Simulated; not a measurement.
## Single-point calculation of TiB₂

The run: single-point calculation of TiB₂ (3 atoms in the cell). Method and program: DFT, PBEsol, PAW with the program's default frozen-core files, scalar-relativistic; levels and slopes on a fine mesh, independent-particle optical spectra, no spin polarisation.

The structure derives from an entry of the Crystallography Open Database. It belongs to a series of runs on one base structure; here: PAW files in place of LAPW.

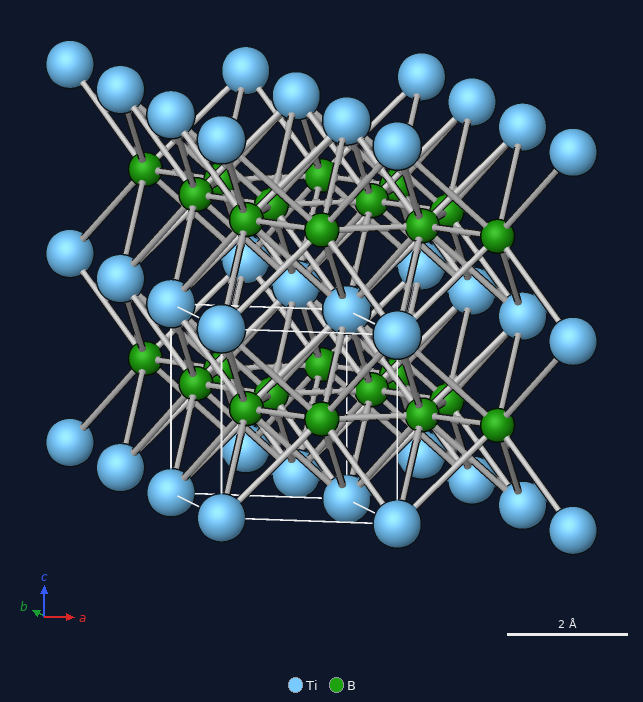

Fig. 1: The structure as given in the input (ball-and-stick view of the cell of the calculation, repeated 2 × 3 × 2, seen slightly off an axis). An atom can appear more than once, as a periodic image. Near neighbours in the periodic cell (some may lie outside the picture): Ti has 12 B at 2.36 Å; B has 3 B at 1.74 Å and 6 Ti at 2.36 Å.

## Summary

```csv
quantity,value
outcome,converged
space group (tolerance 0.01 Å),P6/mmm (191)
electrons treated,18
free energy,−2782.6244 eV
Fermi energy,15.438 eV
pressure,−0.03 GPa
largest force (length of the vector),under 0.001 eV/Å
hardware,"2 threads of Arm Neoverse N1, 24 GiB of memory available, shared host"
wall time,2.5 min (CPU time 5 min)
peak memory,1 GiB
```

## Notes

Warnings of the run: the optical spectrum is taken on partly filled bands.

## The input
```yaml
crystal:
  lattice:
    - [3.01745486267, 0.0, 0.0]
    - [-1.50872743134, 2.61319256585, 0.0]
    - [0.0, 0.0, 3.18539992212]
  atoms:
    - { symbol: Ti, position: [0.0, 0.0, 0.0] }
    - { symbol: B, position: [0.333333333333, 0.666666666667, 0.5] }
    - { symbol: B, position: [0.666666666667, 0.333333333333, 0.5] }
kpoints:
  mp_grid: { grid: [12, 12, 10] }
scf:
  occupations: { method: fermi_dirac, width: 0.05 }
hamiltonian:
  xc: pbesol
  pseudopotentials: { kind: paw }
output:
  forces: true
  stress: true
  eigenvalues: true
  eigenstates:
    nscf_kmesh: { grid: [16, 16, 14] }
    de_dk: true
    e_range: [-14, 14]
  optics:
    e_range: [0, 30]
    de: 0.2
    sigma: 0.25
    bands: { spectra_wanted_up_to: 30 }
    nscf_kmesh: { grid: [16, 16, 14] }
    drude_damping: 0.2
checkpoint:
  write: ck
  write_wavefunctions: false
```

Run as:
```bash
dft run input.yaml --threads 2 --pin off --max-ram 6144MiB --backend cpu --events-out ev --progress --plain --runs-dir out
```

## Log
```
Engine: dft, aarch64-unknown-linux-gnu
Pseudopotentials: kind: paw
Pseudopotential: Ti, paw, valence charge 12, recommended cutoff 420 eV (normal), Ti.paw
Pseudopotential: B, paw, valence charge 3, recommended cutoff 420 eV (normal), B.paw
Functional definition: PBEsol
  exchange = pbesol_x
  correlation = pbesol_c
Crystal: 3 atoms, lattice volume = 25.117 Å³
Basis set: ecut = 420 eV, 503 PW (Γ), exchange–correlation on 48×48×48 points (8 copies of the dense FFT grid, shifted against one another)
Bands: 13, of which v1, the nominal top of the filled ones, is band 9 counted from 1 (8 counted from 0)
Symmetry: 24 space group operations
Space group: P6/mmm (ITA 191), of the structure as read, at distance tolerance 2.9e-5 Å
k-points: 114 of 1440
Non-local potential: Ti, projectors of the file, l = 0: 3, l = 1: 2, l = 2: 3, l = 3: 1
Non-local potential: B, projectors of the file, l = 0: 2, l = 1: 2, l = 2: 1
PAW form: soft (Blöchl's): semilocal exchange-correlation on the pseudo side does not see the compensation charge
PAW frozen core: Ti, regenerated for the run's functional, and the local potential with it (the file was generated under x = pbe(κ = 0.804, μ = 0.2195149727645171), c = pbe(β = 0.06672455060314922))
PAW frozen core: B, regenerated for the run's functional, and the local potential with it (the file was generated under x = pbe(κ = 0.804, μ = 0.2195149727645171), c = pbe(β = 0.06672455060314922))
PAW one-centre angular grid: Ti, 590 points (default); XC on 64 Gauss nodes
PAW one-centre angular grid: B, 110 points (default); XC on 64 Gauss nodes
Initial density: superposition of atomic densities (neutral atoms: chi_scale 0, normalization atom), corrected by the library's trained network
Initial wavefunctions: pseudopotential atomic-orbital guess
Functional: x = pbesol(κ = 0.804, μ = 0.12345679012345678), c = pbesol(β = 0.046)
SCF iter   1: F=—  HF=-2782.628425 eV  |F-HF|=—  |Δ(HF+E_count)|=         —  Δρ=6.66e-3  dr2=8.80e-3  ethr=1.77e-3  ⟨swp⟩=4.5  Hψ=7029  notcnv=0
preconditioner: auto → none  [metal: Δε(μ)=0.026 eV  Ē_g=8.263 eV  σ=0.050 eV  W_gap=0.13  n_scr=8 (ndim 8)  ℏωp=23.4 eV  f_vac=0.000  D(μ)=0.47/eV (n_scr^D=0)  sad-step TF]
SCF iter   2: F=—  HF=-2782.625455 eV  |F-HF|=—  |Δ(HF+E_count)|=   2.97e-3  Δρ=3.32e-3  dr2=2.85e-3  ethr=4.89e-5  ⟨swp⟩=2.7  Hψ=3423  notcnv=0
SCF iter   3: F=—  HF=-2782.624356 eV  |F-HF|=—  |Δ(HF+E_count)|=   1.10e-3  Δρ=3.01e-4  dr2=2.22e-5  ethr=1.58e-5  ⟨swp⟩=2.0  Hψ=2497  notcnv=0
SCF iter   4: F=—  HF=-2782.624355 eV  |F-HF|=—  |Δ(HF+E_count)|=   1.53e-6  Δρ=4.99e-5  dr2=4.90e-7  ethr=1.24e-7  ⟨swp⟩=2.9  Hψ=2436  notcnv=0
SCF iter   5: F=—  HF=-2782.624354 eV  |F-HF|=—  |Δ(HF+E_count)|=   1.09e-6  Δρ=6.46e-6  dr2=9.40e-9  ethr=2.72e-9  ⟨swp⟩=2.6  Hψ=2166  notcnv=0
SCF iter   6: F=—  HF=-2782.624354 eV  |F-HF|=—  |Δ(HF+E_count)|=   2.04e-9  Δρ=9.41e-7  dr2=1.30e-10  ethr=5.22e-11  ⟨swp⟩=2.3  Hψ=2200  notcnv=0
SCF iter   7: F=-2782.624354 eV  HF=-2782.624354 eV  |F-HF|=1.36e-12  |Δ(HF+E_count)|=  3.68e-11  Δρ=9.41e-8  dr2=9.09e-13  ethr=1.00e-12  ⟨swp⟩=5.2  Hψ=5637  notcnv=0
SCF 1 converged in 7 iterations: F = -2782.624354 eV  dr2 = 9.09e-13
  greatest PAW one-centre occupation: 0.999 electrons in one spin orbital (limit 2), on the Ti atom at site 0 (counted from 0), in its partial waves of l = 0
```

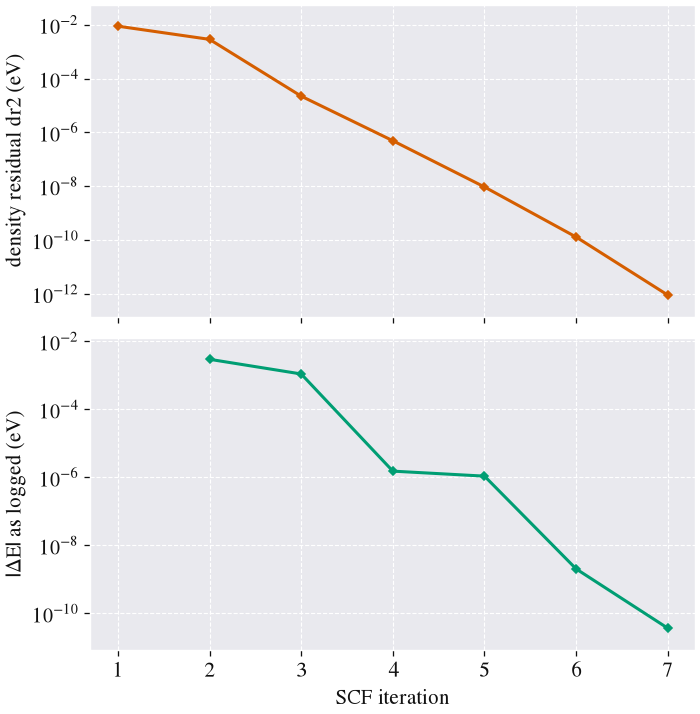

Fig. 2: Convergence of the self-consistent field: density residual dr2 and size of the energy change against the SCF iteration. The residual falls at every step.

```
NSCF: frozen V_eff on 240 k-points
Optics k sum: 0 of 240 k-points
Optics k sum: 12 of 240 k-points
Optics k sum: 24 of 240 k-points
Optics k sum: 36 of 240 k-points
Optics k sum: 48 of 240 k-points
Optics k sum: 60 of 240 k-points
Optics k sum: 72 of 240 k-points
Optics k sum: 84 of 240 k-points
Optics k sum: 96 of 240 k-points
Optics k sum: 108 of 240 k-points
Optics k sum: 120 of 240 k-points
Optics k sum: 132 of 240 k-points
Optics k sum: 144 of 240 k-points
Optics k sum: 156 of 240 k-points
Optics k sum: 168 of 240 k-points
Optics k sum: 180 of 240 k-points
Optics k sum: 192 of 240 k-points
Optics k sum: 204 of 240 k-points
Optics k sum: 216 of 240 k-points
Optics k sum: 228 of 240 k-points
Optics k sum: 240 of 240 k-points
Optics k sum: 0 of 240 k-points
Optics k sum: 12 of 240 k-points
Optics k sum: 24 of 240 k-points
Optics k sum: 36 of 240 k-points
Optics k sum: 48 of 240 k-points
Optics k sum: 60 of 240 k-points
Optics k sum: 72 of 240 k-points
Optics k sum: 84 of 240 k-points
Optics k sum: 96 of 240 k-points
Optics k sum: 108 of 240 k-points
Optics k sum: 120 of 240 k-points
Optics k sum: 132 of 240 k-points
Optics k sum: 144 of 240 k-points
Optics k sum: 156 of 240 k-points
Optics k sum: 168 of 240 k-points
Optics k sum: 180 of 240 k-points
Optics k sum: 192 of 240 k-points
Optics k sum: 204 of 240 k-points
Optics k sum: 216 of 240 k-points
Optics k sum: 228 of 240 k-points
Optics k sum: 240 of 240 k-points
Optics k sum: 0 of 240 k-points
Optics k sum: 12 of 240 k-points
Optics k sum: 24 of 240 k-points
Optics k sum: 36 of 240 k-points
Optics k sum: 48 of 240 k-points
Optics k sum: 60 of 240 k-points
Optics k sum: 72 of 240 k-points
Optics k sum: 84 of 240 k-points
Optics k sum: 96 of 240 k-points
Optics k sum: 108 of 240 k-points
Optics k sum: 120 of 240 k-points
Optics k sum: 132 of 240 k-points
Optics k sum: 144 of 240 k-points
Optics k sum: 156 of 240 k-points
Optics k sum: 168 of 240 k-points
Optics k sum: 180 of 240 k-points
Optics k sum: 192 of 240 k-points
Optics k sum: 204 of 240 k-points
Optics k sum: 216 of 240 k-points
Optics k sum: 228 of 240 k-points
Optics k sum: 240 of 240 k-points
NSCF: frozen V_eff on 240 k-points
output.optics: what the bands over the 35 summed would add to eps1, eps2 and the energy-loss function is held between a lower and an upper bound (6 Lanczos steps). eps1, eps2 and their loss function (loss_summed_bands) are given on every row as the summed bands alone make them. Along an axis, on a row where the two bounds hold the loss function to about 1 % of the greater of itself and 0.5 % of |1/eps|, its cell (loss_completed) is given, with the completed eps1 and eps2 that it is formed of (a cell that is left empty reads nan in the table and null in the record). The two bounds hold it so along every axis on all 150 rows up to 30.000 eV. The run works to bound the rows up to 30.000 eV and no higher ones: a peak of the loss function over that energy may be left empty with no warning. To have the run work for it, set output.optics.bands.spectra_wanted_up_to to a higher energy. perfect_screening_sum, loss_f_sum_n_eff and, beside carriers, perfect_screening_limit are those of loss_summed_bands: over the bounded function the two sums would run over rows that are not all bounded, and lack what the bands left out lay past the top of the energy grid. Bounded is said of the bands left out alone, which are those that the basis at basis.ecutwfc holds: it says nothing of that cutoff, of the k-point mesh, of what the sum inside its cells errs by (eps2_relative_error), of the factors of all_electron_strengths, nor of how far the SCF is converged. The bands left out are taken at the k-points, and what their mean over the points' cells stands off that by is in neither bound: the run's estimate of it, which the test of a row counts in, is 0.03 % of |eps| at the most among the values given; where the mean stood off by over 0.5 % the points' spread read 0.1 to 3 times that
SCF converged after 7 iterations
Free energy (F): -2782.624354 eV
Harris-Foulkes:  -2782.624354 eV  (|F-HF|=1.36e-12)
Internal energy: -2782.620786 eV  (E = F + TS)
E sigma→0 (E₀):  -2782.622570 eV
Entropy (-TS):   -0.003568 eV (-1.189 meV/atom)
Fermi energy:    15.438251 eV
--- Per-component energies (eV) ---
  E_band       = -87.666718
  E_kinetic    = 377.248566
  E_local      = -775.861504  (includes V_loc(G=0)·N_el)
  E_nonlocal   = 30.174060
  E_hartree    = 329.755799
  E_xc         = -164.665299
  E_vxc        = -202.991094  (∫ρ·V_xc dr)
  E_paw        = -1173.363638  (= ΣΔE_a)
  E_vpaw       = -175.748425  (= ΣTr[D̂ρ^β])
  E_aug_tail   = 0.000083  (compensation charges beyond the density's cutoff)
  E_ewald      = -1406.077660
  E_core_change = 0.168806  (= ΣΔE_core)
  E_smearing   = -0.003568  (= −TS)
  E_closure    = 0.000000  (closes the sum)
  Σ components = -2782.624354   (vs F -2782.624354, Δ=0.00e0)
--- Forces (eV/Å), atoms counted from 1 ---
  atom   1  Ti     0.00000000     0.00000000     0.00000000
  atom   2  B      0.00000000     0.00000000     0.00000000
  atom   3  B      0.00000000    -0.00000000     0.00000000
  max |Σ_I F_I| component: 0.00e0 eV/Å
--- Stress (GPa, compression-positive) ---
       -0.029867      -0.000000       0.000000
        0.000000      -0.029867       0.000000
        0.000000       0.000000      -0.041605
  P = ⅓ Tr σ = -0.0338 GPa (-0.338 kbar)
--- Band table (eV; the first three rows and the last of 114) ---
  k-point 0: bands = ["-41.1797", "-17.6439", "-17.3291", "-17.3291", "1.8433", "12.7158", "12.7158", "13.2194", "13.2462", "17.3966", "17.3966", "19.2677", "19.2677"]
  k-point 1: bands = ["-41.1780", "-17.6668", "-17.3272", "-17.3272", "1.9834", "11.9296", "12.8254", "12.8254", "14.3994", "17.0383", "17.0383", "19.0235", "19.0235"]
  k-point 2: bands = ["-41.1735", "-17.7263", "-17.3224", "-17.3224", "2.3825", "10.5588", "13.1497", "13.1497", "15.4267", "16.3476", "16.3476", "18.3637", "18.3637"]
  k-point 113: bands = ["-41.0957", "-17.7621", "-17.5993", "-17.5993", "6.7976", "6.7976", "9.6912", "12.2054", "12.2054", "18.0730", "19.8921", "19.8921", "20.0832"]
--- Fermi surface from the table of eigenstates, both spin states counted (twice the sheets' area in a run without spin) ---
  How far the three rows differ hints at the mesh's error and does not bound it.
  reading                E - E_F (eV)   area (Å⁻²)  resistivity times mean free path along x, y, z (Ω·m²), under one mean free path over the surface
  by tetrahedra                0.0528        8.011  3.8721e-15  3.8721e-15  3.7095e-15
  by the states' slopes        0.0016       13.545  2.1601e-15  2.1601e-15  2.4794e-15
  on every second point        0.0918        2.260  1.2605e-14  1.2605e-14  1.5835e-14
```
